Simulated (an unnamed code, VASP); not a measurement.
# Cross-check of GaAs between VASP and the unnamed code

Wanted: the spread between two codes on one cell, functional and k mesh. The cell is taken from a series of VASP runs on this material, whose earlier steps may have relaxed, scaled or displaced it; both programs get it as it stands. Other levels of theory on this material are compared in a session of their own. Valence electrons are named where the data sets of a main pair hold unlike numbers.

Method: plane waves, with VASP 6.6.1 beside it; single point at PBEsol, spin-orbit coupling, in the unnamed code.

## 1. The starting structure

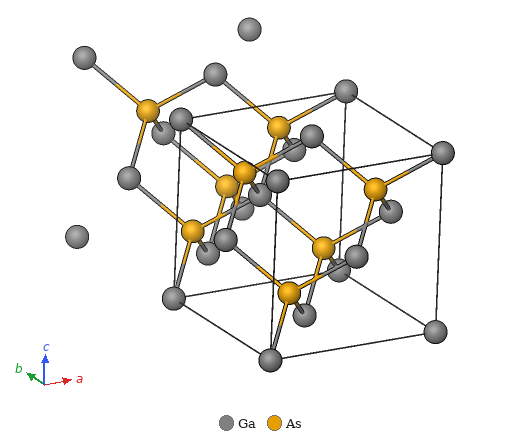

The starting structure, seen slightly off an axis (gallium grey, arsenic orange). 1×2×1 cells are drawn. This picture shows the conventional cell, with its axes. Bonds to atoms that aren't drawn are left out. Some periodic images of atoms are drawn too.

Coordinates:

```
Ga As
1.0
     0.00000    2.82685    2.82685
     2.82685    0.00000    2.82685
     2.82685    2.82685    0.00000
Ga As
1 1
Direct
  0.00000 0.00000 0.00000
  0.75000 0.75000 0.75000
```

## 2. VASP: single point, PBEsol, spin-orbit coupling

A single point gives forces, pressure and levels at one fixed geometry, so differences don't come from the geometry; what else differs is listed under the comparison.

Lines of VASP's logs that name or quote its potential files are left out.

File INCAR:

```
SYSTEM = GaAs
PREC = Accurate
ENCUT = 400
EDIFF = 1E-08
NELM = 100
ISMEAR = 0
SIGMA = 0.02
LREAL = .FALSE.
ALGO = Normal
GGA = PS
LNONCOLLINEAR = .TRUE.
MAGMOM = 0 0 0 0 0 0
NBANDS = 30
GGA_COMPAT = .FALSE.
LASPH = .TRUE.
LSORBIT = .TRUE.
LORBIT = 11
LWAVE = .FALSE.
LCHARG = .FALSE.
KPAR = 4
```

File POSCAR:

```
GaAs
1.0
    0.0000000000      2.8268500000      2.8268500000
    2.8268500000      0.0000000000      2.8268500000
    2.8268500000      2.8268500000      0.0000000000
Ga As
1 1
Direct
    0.0000000000      0.0000000000      0.0000000000
    0.7500000000      0.7500000000      0.7500000000
```

File KPOINTS:

```
Automatic mesh
0
Gamma
8 8 8
0 0 0
```

File KPOINTS_OPT:

```
points round the band edges
26
Reciprocal
  0.0000000000   0.0000000000   0.0000000000 1
  0.0000000000   0.0000000000   0.0000000000 1
 -0.0000000000  -0.0035992572  -0.0035992572 1
  0.0000000000   0.0035992572   0.0035992572 1
 -0.0035992572   0.0000000000  -0.0035992572 1
  0.0035992572   0.0000000000   0.0035992572 1
 -0.0035992572  -0.0035992572   0.0000000000 1
  0.0035992572   0.0035992572  -0.0000000000 1
 -0.0000000000  -0.0134972145  -0.0134972145 1
  0.0000000000   0.0134972145   0.0134972145 1
 -0.0134972145   0.0000000000  -0.0134972145 1
  0.0134972145   0.0000000000   0.0134972145 1
 -0.0134972145  -0.0134972145   0.0000000000 1
  0.0134972145   0.0134972145  -0.0000000000 1
 -0.0000000000  -0.0035992572  -0.0035992572 1
  0.0000000000   0.0035992572   0.0035992572 1
 -0.0035992572   0.0000000000  -0.0035992572 1
  0.0035992572   0.0000000000   0.0035992572 1
 -0.0035992572  -0.0035992572   0.0000000000 1
  0.0035992572   0.0035992572  -0.0000000000 1
 -0.0000000000  -0.0134972145  -0.0134972145 1
  0.0000000000   0.0134972145   0.0134972145 1
 -0.0134972145   0.0000000000  -0.0134972145 1
  0.0134972145   0.0000000000   0.0134972145 1
 -0.0134972145  -0.0134972145   0.0000000000 1
  0.0134972145   0.0134972145  -0.0000000000 1
```

The projector-augmented-wave data sets are Ga_d and As (PBE family, release 64).

Command:

```sh
mpirun -np 4 vasp_ncl
```

Numbers of over 12 decimals in the logs are rounded to 6 here.

Output:

```text
[banner, memory and clock lines left out]
running    4 mpi-ranks, on    1 nodes
 distrk:  each k-point on    1 cores,    4 groups
 distr:  one band on    1 cores,    1 groups

 POSCAR found type information on POSCAR GaAs
 POSCAR found :  2 types and       2 ions
|                                                                             |
|               ----> ADVICE to this user running VASP <----                  |
|                                                                             |
|     You enforced a specific xc type in the INCAR file but a different       |
|     [... a line on the potential file left out ...]
|     I HOPE YOU KNOW WHAT YOU ARE DOING!                                     |
|                                                                             |

 LDA part: xc-table for (Slater+PW92), standard interpolation
 POSCAR, INCAR and KPOINTS ok, starting setup
 FFT: planning ... GRIDC
 FFT: planning ... GRID_SOFT
 FFT: planning ... GRID
 WAVECAR not read
 entering main loop
       N       E                     dE             d eps       ncg     rms          rms(c)
DAV:   1     0.115207295810E+03    0.11521E+03   -0.72962E+03  2826   0.145E+03
DAV:   2     0.575880806531E+01   -0.10945E+03   -0.10348E+03  2734   0.376E+02
DAV:   3    -0.883536451720E+01   -0.14594E+02   -0.14403E+02  3034   0.105E+02
DAV:   4    -0.929602380452E+01   -0.46066E+00   -0.45993E+00  3056   0.205E+01
DAV:   5    -0.930404995890E+01   -0.80262E-02   -0.80253E-02  2954   0.262E+00    0.294E+00
DAV:   6    -0.913557866462E+01    0.16847E+00   -0.20015E-01  3836   0.981E+00    0.168E+00
DAV:   7    -0.910506364352E+01    0.30515E-01   -0.91146E-02  3442   0.255E+00    0.546E-01
DAV:   8    -0.910360928791E+01    0.14544E-02   -0.15561E-02  3284   0.190E+00    0.142E-01
DAV:   9    -0.910366548027E+01   -0.56192E-04   -0.17932E-03  3384   0.863E-01    0.634E-02
DAV:  10    -0.910368925685E+01   -0.23777E-04   -0.22371E-04  2950   0.139E-01    0.267E-02
DAV:  11    -0.910370100893E+01   -0.11752E-04   -0.23389E-05  3788   0.639E-02    0.133E-02
DAV:  12    -0.910371078493E+01   -0.97760E-05   -0.13170E-05  2832   0.269E-02    0.467E-03
DAV:  13    -0.910371080472E+01   -0.19792E-07   -0.41839E-07  3050   0.743E-03    0.385E-03
DAV:  14    -0.910371085111E+01   -0.46386E-07   -0.19938E-07  2944   0.457E-03    0.527E-04
DAV:  15    -0.910371082527E+01    0.25838E-07   -0.26523E-08  3140   0.346E-03    0.276E-04
DAV:  16    -0.910371082800E+01   -0.27317E-08   -0.32272E-09  1722   0.912E-04
   1 F= -.91037108E+01 E0= -.91037108E+01  d E =-.128186E-14  mag=    -0.0000     0.0000    -0.0000
 Start KPOINTS_OPT (optional k-point list driver)
k-point batch [1-26\26]
       N       E                     dE             ncg
DAV:   1     0.656069038173E+03    0.52513E+03     1684
DAV:   2    -0.224252546148E+04   -0.28986E+04     1626
DAV:   3    -0.265843597771E+04   -0.41591E+03     1916
DAV:   4    -0.267409883755E+04   -0.15663E+02     1772
DAV:   5    -0.267438766659E+04   -0.28883E+00     1818
DAV:   6    -0.267440034309E+04   -0.12677E-01     2252
DAV:   7    -0.267440058393E+04   -0.24083E-03     1894
DAV:   8    -0.267440058733E+04   -0.34014E-05     2276
DAV:   9    -0.267440058735E+04   -0.26956E-07     1380
DAV:  10    -0.267440058736E+04   -0.10273E-08     1242
```

From OUTCAR (step 2):

```text
ion  position               nearest neighbor table
   1  0.000  0.000  0.000-   2 2.45   2 2.45   2 2.45   2 2.45
   2  0.750  0.750  0.750-   1 2.45   1 2.45   1 2.45   1 2.45

  LATTYP: Found a face centered cubic cell.
 ALAT       =     5.6537000000

 Subroutine GETGRP returns: Found 24 space group operations
 (whereof 24 operations were pure point group operations)

The static configuration has the point symmetry T_d .

 Found     43 irreducible k-points:

   k-points           NKPTS =     43   k-points in BZ     NKDIM =     43   number of bands    NBANDS=     30

   dimension x,y,z NGX =    28 NGY =   28 NGZ =   28
   dimension x,y,z NGXF=    56 NGYF=   56 NGZF=   56

   ENCUT  =  400.0 eV  29.40 Ry    5.42 a.u.   6.52  6.52  6.52*2*pi/ulx,y,z

   NELECT =      18.0000    total number of electrons

 k-points in reciprocal lattice and weights: Automatic mesh
   0.00000000  0.00000000  0.00000000       0.002
   0.12500000  0.00000000  0.00000000       0.008
  -0.12500000  0.00000000  0.00000000       0.008
   0.25000000  0.00000000  0.00000000       0.008
  -0.25000000  0.00000000  0.00000000       0.008
   0.37500000  0.00000000  0.00000000       0.008
  -0.37500000  0.00000000  0.00000000       0.008
   0.50000000  0.00000000  0.00000000       0.008
   0.12500000  0.12500000  0.00000000       0.012
[...]
-0.37500000  0.50000000  0.12500000       0.023
  -0.25000000  0.50000000  0.25000000       0.012

 average (electrostatic) potential at core
       1 -66.2246       2 -50.2065

 E-fermi :   4.0132

 k-point     1 :       0.0000    0.0000    0.0000
  band No.  band energies     occupation
    ...
     14       3.5840      1.00000
     15       3.9147      1.00000
     16       3.9147      1.00000
     17       3.9147      1.00000
     18       3.9147      1.00000
     19       4.2615      0.00000
     20       4.2615      0.00000
     21       7.3694      0.00000
     22       7.3694      0.00000
     23       7.5550      0.00000
    ...

 k-point     2 :       0.1250    0.0000    0.0000
  band No.  band energies     occupation
    ...
     14       1.8112      1.00000
     15       3.4601      1.00000
     16       3.4601      1.00000
     17       3.6712      1.00000
     18       3.6740      1.00000
     19       5.3500      0.00000
     20       5.3500      0.00000
     21       7.7729      0.00000
     22       7.7729      0.00000
     23       7.9070      0.00000
    ...

 k-point     3 :      -0.1250    0.0000    0.0000
  band No.  band energies     occupation
    ...
     14       1.8112      1.00000
     15       3.4601      1.00000
     16       3.4601      1.00000
     17       3.6712      1.00000
     18       3.6740      1.00000
     19       5.3500      0.00000
     20       5.3500      0.00000
     21       7.7729      0.00000
     22       7.7729      0.00000
     23       7.9070      0.00000
    ...

  Total        0.0380653      0.0380653      0.0380653      0.0000000      0.0000000      0.0000000
  in kB        1.3498998      1.3498998      1.3498998      0.0000000      0.0000000      0.0000000
  external PRESSURE =       1.3498998 kB  Pullay stress =       0.0000000 kB

  energy-cutoff  :      400.00
  volume of cell :       45.18
      direct lattice vectors                 reciprocal lattice vectors
     0.000000000  2.826850000  2.826850000    -0.176875321  0.176875321  0.176875321
     2.826850000  0.000000000  2.826850000     0.176875321 -0.176875321  0.176875321
     2.826850000  2.826850000  0.000000000     0.176875321  0.176875321 -0.176875321

 POSITION                                       TOTAL-FORCE (eV/Angst)
 -----------------------------------------------------------------------------------
      0.00000      0.00000      0.00000         0.000000      0.000000      0.000000
      4.24027      4.24027      4.24027        -0.000000     -0.000000     -0.000000
 -----------------------------------------------------------------------------------
    total drift:                               -0.000001     -0.000001     -0.000001

  FREE ENERGIE OF THE ION-ELECTRON SYSTEM (eV)
  ---------------------------------------------------
  free  energy   TOTEN  =        -9.1037108280 eV

  energy  without entropy=       -9.1037108280  energy(sigma->0) =       -9.10371083

 Spin-Orbit-Coupling matrix elements
 Ion:    1  E_soc:     -0.0120170
 Ion:    2  E_soc:     -0.0239055

 total charge
# of ion       s       p       d       tot
------------------------------------------
    1        0.883   0.804   9.994  11.681
    2        1.212   1.591   0.031   2.834
--------------------------------------------------
tot          2.095   2.395  10.025  14.515

 magnetization (x)
# of ion       s       p       d       tot
------------------------------------------
    1        0.000   0.000   0.000   0.000
    2       -0.000   0.000   0.000   0.000
--------------------------------------------------
tot         -0.000   0.000   0.000   0.000

 magnetization (y)
# of ion       s       p       d       tot
------------------------------------------
    1        0.000  -0.000   0.000  -0.000
    2        0.000   0.000   0.000   0.000
--------------------------------------------------
tot          0.000  -0.000   0.000  -0.000

 magnetization (z)
# of ion       s       p       d       tot
------------------------------------------
    1        0.000  -0.000   0.000  -0.000
    2       -0.000   0.000  -0.000   0.000
--------------------------------------------------
tot          0.000   0.000  -0.000   0.000

[... 3 further parts left out ...]
```

The gap is read on the k-mesh alone, so it is an upper bound where the band edges lie off the mesh. The PAW data sets were made with PBE, which is usual practice but a small mismatch for other functionals.

(Part 1 of 2 ends here.)

[Lines on the potential files, build, host, timing and source positions are cut from VASP's logs without a mark.]

[Logs are printed without paths, hosts, clocks, repeated set-up lines and the standing remarks that a program may print on its own settings, such as how far it seeks lower states.]

[Hosts, paths, dates, database ids (printed as entryN), source tags and the programs' standing remarks are cut or masked in the printed files.]
